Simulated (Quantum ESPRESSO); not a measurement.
**BN (P6_3/mmc): functionals and potentials for phonons**

Aim: how far do the phonons of BN (P6_3/mmc) hang on the functional and the potentials?

Calculated with Quantum ESPRESSO 7.5; DFT LDA, scalar-relativistic, plane waves, PseudoDojo norm-conserving pseudopotentials.

The database entry behind the starting cell differs from later determinations by our own check (about 0.3 % short, minor phase), so it need not match the best structure at ambient conditions.

### Step 1. The starting structure

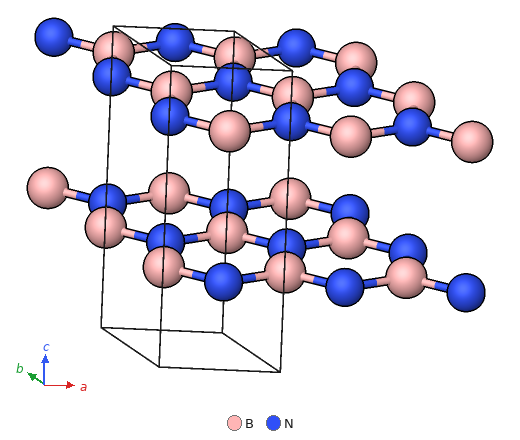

The cell as given, slightly off an axis (boron pink, nitrogen blue). 3×3×1 cells are drawn.

Coordinates:

```
B N
1.0
     2.49824    0.00000    0.00000
    -1.24912    2.16354    0.00000
     0.00000    0.00000    6.63570
B N
2 2
Cartesian
  0.0000 1.4424 1.6589
  1.2491 0.7212 4.9768
  0.0000 1.4424 4.9768
  1.2491 0.7212 1.6589
```

### Step 2. A probe with smearing

A cheap run with smearing and empty bands tells whether the crystal has a gap, which decides between fixed occupations and smearing later on.

Contents of probe.in:

```
&control
   calculation = 'scf'
   prefix = 'x'
   outdir = './tmp'
   pseudo_dir = './pseudo'
   tprnfor = .true.
   tstress = .true.
   verbosity = 'high'
/
&system
   ibrav = 4
   celldm(1) = 4.72098939
   celldm(3) = 2.65614993
   nat = 4
   ntyp = 2
   ecutwfc = 84.0
   occupations = 'smearing'
   smearing = 'gaussian'
   degauss = 0.01
/
&electrons
   conv_thr = 1.0d-07
   mixing_beta = 0.7
   electron_maxstep = 100
/
ATOMIC_SPECIES
 B      10.8100  B.upf
 N      14.0070  N.upf
ATOMIC_POSITIONS crystal
 B      0.333333333   0.666666667   0.250000000
 B      0.666666667   0.333333333   0.750000000
 N      0.333333333   0.666666667   0.750000000
 N      0.666666667   0.333333333   0.250000000
K_POINTS automatic
 9 9 4 0 0 0
```

Run with:

```
> OMP_NUM_THREADS=1 mpirun -n 4 pw.x -nk 4 -in probe.in > probe.out
```

Log:

```text
[banners, grids, parts of the stress and lines that vanish by symmetry left out]
Program PWSCF v.7.5
     bravais-lattice index     =            4
     lattice parameter (alat)  =       4.7210  a.u.
[...]
kinetic-energy cutoff     =      84.0000  Ry
     charge density cutoff     =     336.0000  Ry
     scf convergence threshold =      1.0E-07
[...]
Exchange-correlation= SLA  PW   NOGX NOGC
                           (   1   4   0   0   0   0   0)
[...]
24 Sym. Ops., with inversion, found (12 have fractional translation)
[...]
(     0          1          0      )
                  (     0          0          1      )
[...]
(  0.0000000  1.0000000  0.0000000 )
                  (  0.0000000  0.0000000  1.0000000 )
[...]
(     0         -1          0      )       (  0.0000000 )
[...]
(  0.0000000  0.0000000  1.0000000 )
[...]
number of k points=    36  Gaussian smearing, width (Ry)=  0.0100
[...]
c_bands:  1 eigenvalues not converged
     c_bands:  2 eigenvalues not converged
[...]
End of self-consistent calculation
[...]
the Fermi energy is     6.6050 ev
!    total energy              =     -53.68538144 Ry
[...]
convergence has been achieved in   9 iterations
[...]
atom    1 type  1   force =    -0.00000000   -0.00000000    0.00000000
     atom    2 type  1   force =     0.00000000    0.00000000    0.00000000
     atom    3 type  2   force =     0.00000000    0.00000000   -0.00000000
     atom    4 type  2   force =    -0.00000000   -0.00000000    0.00000000
[...]
Total force =     0.000000     Total SCF correction =     0.000000
[...]
total   stress  (Ry/bohr**3)                   (kbar)     P=      -28.82
[...]
XML data file, charge density, pseudopotentials, collected wavefunctions

   JOB DONE.
```

Run time: 13 s. Hardware: 4 MPI ranks of Arm Neoverse N1, shared host.

This step gave:

```
volume per atom   : 8.967 Å³
pressure          : -2.882 GPa
gap on the k-mesh : 4.257 eV
```

A gap of 4.3 eV opens on this mesh, so the crystal is taken as an insulator; the start stands at -2.9 GPa.

### Step 3. Relaxing the cell and atoms

The relaxation runs at a cutoff a fifth above that of the response, since stress converges more slowly with the basis than frequencies do. Forces and stress are brought to rest with tight thresholds.

Contents of relax.in:

```
&control
   calculation = 'vc-relax'
   prefix = 'x'
   outdir = './tmp'
   pseudo_dir = './pseudo'
   tprnfor = .true.
   tstress = .true.
   forc_conv_thr = 2.0d-05
   etot_conv_thr = 1.0d-07
   nstep = 40
/
&system
   ibrav = 4
   celldm(1) = 4.72098939
   celldm(3) = 2.65614993
   nat = 4
   ntyp = 2
   ecutwfc = 101
   occupations = 'fixed'
   nbnd = 10
/
&electrons
   conv_thr = 1.0d-11
   mixing_beta = 0.7
   electron_maxstep = 100
/
&ions
/
&cell
   press_conv_thr = 0.2
/
ATOMIC_SPECIES
 B      10.8100  B.upf
 N      14.0070  N.upf
ATOMIC_POSITIONS crystal
 B      0.333333333   0.666666667   0.250000000
 B      0.666666667   0.333333333   0.750000000
 N      0.333333333   0.666666667   0.750000000
 N      0.666666667   0.333333333   0.250000000
K_POINTS automatic
 9 9 4 0 0 0
```

Run with:

```
> OMP_NUM_THREADS=1 mpirun -n 4 pw.x -nk 4 -in relax.in > relax.out
```

Log:

```text
[banners, grids, parts of the stress and lines that vanish by symmetry left out]
[banner, memory and clock lines left out]
Program PWSCF v.7.5

[...]
kinetic-energy cutoff     =     101.0000  Ry
     charge density cutoff     =     404.0000  Ry
     scf convergence threshold =      1.0E-11
[...]
energy convergence thresh.=      1.0E-07
     force convergence thresh. =      2.0E-05
     press convergence thresh. =      2.0E-01
     Exchange-correlation= SLA  PW   NOGX NOGC
                           (   1   4   0   0   0   0   0)
[...]
24 Sym. Ops., with inversion, found (12 have fractional translation)
[...]
number of k points=    36
[...]
End of self-consistent calculation
[...]
highest occupied, lowest unoccupied level (ev):     4.4934    8.7501
!    total energy              =     -53.68541980 Ry
[...]
convergence has been achieved in  20 iterations
[...]
atom    1 type  1   force =     0.00000000    0.00000000   -0.00000000
     atom    2 type  1   force =     0.00000000   -0.00000000    0.00000000
     atom    3 type  2   force =    -0.00000000   -0.00000000    0.00000000
     atom    4 type  2   force =     0.00000000    0.00000000   -0.00000000
     Total force =     0.000000     Total SCF correction =     0.000000
[...]
total   stress  (Ry/bohr**3)                   (kbar)     P=      -29.03
[...]
number of bfgs steps    =   0
[...]
CELL_PARAMETERS (alat=  4.72098939)
[...]
ATOMIC_POSITIONS (crystal)
B                0.3333333330        0.6666666670        0.2500000000
B                0.6666666670        0.3333333330        0.7500000000
N                0.3333333330        0.6666666670        0.7500000000
N                0.6666666670        0.3333333330        0.2500000000
[...]
New effective cutoffs (rho, wfc):  409.49  102.40
[...]
End of self-consistent calculation
[...]
highest occupied, lowest unoccupied level (ev):     4.6269    8.9186
!    total energy              =     -53.68549260 Ry
[...]
convergence has been achieved in  10 iterations
[...]
atom    1 type  1   force =    -0.00000000    0.00000000    0.00000000
     atom    2 type  1   force =     0.00000000   -0.00000000   -0.00000000
     atom    3 type  2   force =    -0.00000000    0.00000000    0.00000000
     atom    4 type  2   force =     0.00000000   -0.00000000   -0.00000000
     Total force =     0.000000     Total SCF correction =     0.000000
[...]
total   stress  (Ry/bohr**3)                   (kbar)     P=       22.12
[...]
number of bfgs steps    =   1
[...]
CELL_PARAMETERS (alat=  4.72098939)
[...]
ATOMIC_POSITIONS (crystal)
[...]
New effective cutoffs (rho, wfc):  406.87  101.75
[...]
End of self-consistent calculation
[...]
highest occupied, lowest unoccupied level (ev):     4.5751    8.8495
!    total energy              =     -53.68568321 Ry
[...]
convergence has been achieved in  11 iterations
[...]
atom    1 type  1   force =     0.00000000    0.00000000   -0.00000000
     atom    2 type  1   force =    -0.00000000   -0.00000000    0.00000000
     atom    3 type  2   force =     0.00000000    0.00000000   -0.00000000
     atom    4 type  2   force =    -0.00000000   -0.00000000    0.00000000
     Total force =     0.000000     Total SCF correction =     0.000000
[...]
number of bfgs steps    =   6
[...]
highest occupied, lowest unoccupied level (ev):     4.6774    8.9408
!    total energy              =     -53.68575299 Ry
[...]
convergence has been achieved in   8 iterations
[...]
Total force =     0.000000     Total SCF correction =     0.000000
[...]
total   stress  (Ry/bohr**3)                   (kbar)     P=       -1.37
[...]
number of bfgs steps    =   7
[...]
highest occupied, lowest unoccupied level (ev):     4.7361    8.9938
!    total energy              =     -53.68577608 Ry
[...]
convergence has been achieved in   8 iterations
[...]
Total force =     0.000000     Total SCF correction =     0.000000
[...]
total   stress  (Ry/bohr**3)                   (kbar)     P=       -0.80
[...]
number of bfgs steps    =   8
[...]
New effective cutoffs (rho, wfc):  422.26  105.98
[...]
highest occupied, lowest unoccupied level (ev):     4.8181    9.0683
!    total energy              =     -53.68578680 Ry
[...]
convergence has been achieved in   9 iterations
[...]
Total force =     0.000000     Total SCF correction =     0.000000
[...]
total   stress  (Ry/bohr**3)                   (kbar)     P=        0.07
[...]
number of bfgs steps    =   9
[...]
CELL_PARAMETERS (alat=  4.72098939)
[...]
ATOMIC_POSITIONS (crystal)
[...]
New effective cutoffs (rho, wfc):  421.72  105.83
[...]
End of self-consistent calculation
[...]
highest occupied, lowest unoccupied level (ev):     4.8107    9.0616
!    total energy              =     -53.68578689 Ry
[...]
convergence has been achieved in   6 iterations
[...]
atom    1 type  1   force =    -0.00000000   -0.00000000    0.00000000
     atom    2 type  1   force =     0.00000000    0.00000000   -0.00000000
     atom    3 type  2   force =     0.00000000    0.00000000   -0.00000000
     atom    4 type  2   force =     0.00000000   -0.00000000   -0.00000000
     Total force =     0.000000     Total SCF correction =     0.000000
[...]
total   stress  (Ry/bohr**3)                   (kbar)     P=       -0.00
[...]
bfgs converged in  11 scf cycles and  10 bfgs steps
[...]
End of BFGS Geometry Optimization
     Final enthalpy           =     -53.6857868937 Ry
     File ./tmp/x.bfgs deleted, as requested
[...]
CELL_PARAMETERS (alat=  4.72098939)
[...]
ATOMIC_POSITIONS (crystal)
[...]
N                0.3333333330        0.6666666670        0.7500000000
N                0.6666666670        0.3333333330        0.2500000000
[...]
Final scf calculation at the relaxed structure.
[...]
kinetic-energy cutoff     =     101.0000  Ry
     charge density cutoff     =     404.0000  Ry
     scf convergence threshold =      1.0E-13
[...]
press convergence thresh. =      2.0E-01
     Exchange-correlation= SLA  PW   NOGX NOGC
                           (   1   4   0   0   0   0   0)
[...]
24 Sym. Ops., with inversion, found (12 have fractional translation)
[...]
number of k points=    36
[...]
c_bands:  1 eigenvalues not converged
     c_bands:  1 eigenvalues not converged
[...]
End of self-consistent calculation
[...]
highest occupied, lowest unoccupied level (ev):     4.8107    9.0616
!    total energy              =     -53.68578117 Ry
[...]
convergence has been achieved in  16 iterations
[...]
atom    1 type  1   force =    -0.00000000   -0.00000000    0.00000000
     atom    2 type  1   force =     0.00000000    0.00000000   -0.00000000
     atom    3 type  2   force =     0.00000000   -0.00000000    0.00000000
     atom    4 type  2   force =    -0.00000000   -0.00000000    0.00000000
     Total force =     0.000000     Total SCF correction =     0.000000
[...]
total   stress  (Ry/bohr**3)                   (kbar)     P=       -0.02
[...]
XML data file, charge density, pseudopotentials, collected wavefunctions
```

Wall time 2.1 min (4 MPI ranks); 8.5 min of CPU time.

Step by step:

```
step  energy less that of the first step (eV)  largest force (eV/Å)  pressure (GPa)  volume (Å³)
   1                                   0.0000                0.0000           -2.90        35.87
   2                                  -0.0010                0.0000            2.21        35.34
   3                                  -0.0036                0.0000           -0.19        35.55
   4                                  -0.0037                0.0000           -0.20        35.51
   5                                  -0.0038                0.0000           -0.21        35.48
   6                                  -0.0040                0.0000           -0.20        35.42
   7                                  -0.0042                0.0000           -0.17        35.34
   8                                  -0.0045                0.0000           -0.14        35.21
   9                                  -0.0048                0.0000           -0.08        35.02
  10                                  -0.0050                0.0000            0.01        34.75
  11                                  -0.0050                0.0000            0.00        34.77
  12                                  -0.0049                0.0000            0.00        34.77
```

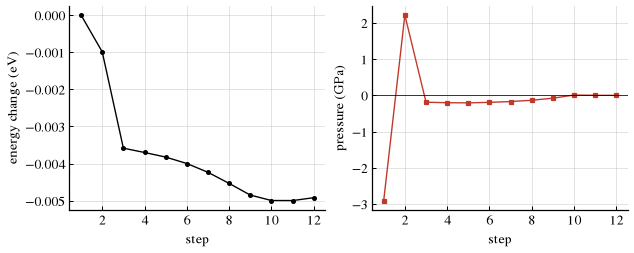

Energy and pressure along the relaxation.

```csv
"conventional cell, symmetrised",before,after,change
a (Å),2.498,2.489,-0.4 %
b (Å),2.498,2.489,-0.4 %
c (Å),6.636,6.481,-2.3 %
volume (Å³/atom),8.97,8.69,-3.0 %
```

Final coordinates:

```cif
data_structure
_symmetry_space_group_name_H-M 'P 1'
_symmetry_Int_Tables_number 1
_cell_length_a 2.4891
_cell_length_b 2.4891
_cell_length_c 6.4811
_cell_angle_alpha 90.000
_cell_angle_beta 90.000
_cell_angle_gamma 120.000
_cell_volume 34.77
loop_
_atom_site_label
_atom_site_type_symbol
_atom_site_fract_x
_atom_site_fract_y
_atom_site_fract_z
_atom_site_occupancy
B1 B 0.33333 0.66667 0.25000 1
B2 B 0.66667 0.33333 0.75000 1
N3 N 0.33333 0.66667 0.75000 1
N4 N 0.66667 0.33333 0.25000 1
```

The last row of the table of steps is pw.x's closing run on a basis chosen anew for the final cell, so its energy can jump.

Read from the output:

```yaml
volume_per_atom: 8.694 Å³
pressure: -0.001667 GPa
gap_on_the_k_mesh: 4.251 eV
```

The volume changes by -3.0 % from the cell with which this run began.

### Step 4. Self-consistent run for the response

Perturbation theory inherits every error of the wavefunctions, so the threshold is set near the limit of the arithmetic. With a gap, occupations are fixed, which also allows the response to an electric field.

Contents of scf.in:

```
&control
   calculation = 'scf'
   prefix = 'x'
   outdir = './tmp'
   pseudo_dir = './pseudo'
   tprnfor = .true.
   tstress = .true.
/
&system
   ibrav = 4
   celldm(1) = 4.70366401
   celldm(3) = 2.60383618
   nat = 4
   ntyp = 2
   ecutwfc = 84.0
   occupations = 'fixed'
   nbnd = 10
/
&electrons
   conv_thr = 1.0d-12
   mixing_beta = 0.7
   electron_maxstep = 100
/
ATOMIC_SPECIES
 B      10.8100  B.upf
 N      14.0070  N.upf
ATOMIC_POSITIONS crystal
 B      0.333333333   0.666666667   0.250000000
 B      0.666666667   0.333333333   0.750000000
 N      0.333333333   0.666666667   0.750000000
 N      0.666666667   0.333333333   0.250000000
K_POINTS automatic
 9 9 4 0 0 0
```

Run with:

```
> OMP_NUM_THREADS=1 mpirun -n 4 pw.x -nk 4 -in scf.in > scf.out
```

Log:

```text
[banners, grids, parts of the stress and lines that vanish by symmetry left out]
[banner, memory and clock lines left out]
Program PWSCF v.7.5

[...]
kinetic-energy cutoff     =      84.0000  Ry
     charge density cutoff     =     336.0000  Ry
     scf convergence threshold =      1.0E-12
[...]
Exchange-correlation= SLA  PW   NOGX NOGC
                           (   1   4   0   0   0   0   0)
[...]
24 Sym. Ops., with inversion, found (12 have fractional translation)
[...]
number of k points=    36
[...]
End of self-consistent calculation
[...]
highest occupied, lowest unoccupied level (ev):     4.8108    9.0616
!    total energy              =     -53.68574287 Ry
[...]
convergence has been achieved in  20 iterations
[...]
atom    1 type  1   force =    -0.00000000   -0.00000000    0.00000000
     atom    2 type  1   force =     0.00000000    0.00000000   -0.00000000
     atom    3 type  2   force =     0.00000000    0.00000000    0.00000000
     atom    4 type  2   force =     0.00000000   -0.00000000    0.00000000
     Total force =     0.000000     Total SCF correction =     0.000000
[...]
total   stress  (Ry/bohr**3)                   (kbar)     P=       -0.06
[...]
XML data file, charge density, pseudopotentials, collected wavefunctions
```

The job ended after 19 s (4 MPI ranks).

Numbers from this step:

```yaml
pressure: -0.005667 GPa
```

The cell stands at -0.0057 GPa, close enough for phonons.

(Continued in part 2 of 4.)

[Host names and launcher messages were left out of these logs when they were recorded.]

[Logs are printed without paths, hosts, clocks, repeated set-up lines and the standing remarks that a program may print on its own settings, such as how far it seeks lower states.]

[Hosts, paths, dates, database ids (printed as entryN), source tags and the programs' standing remarks are cut or masked in the printed files.]
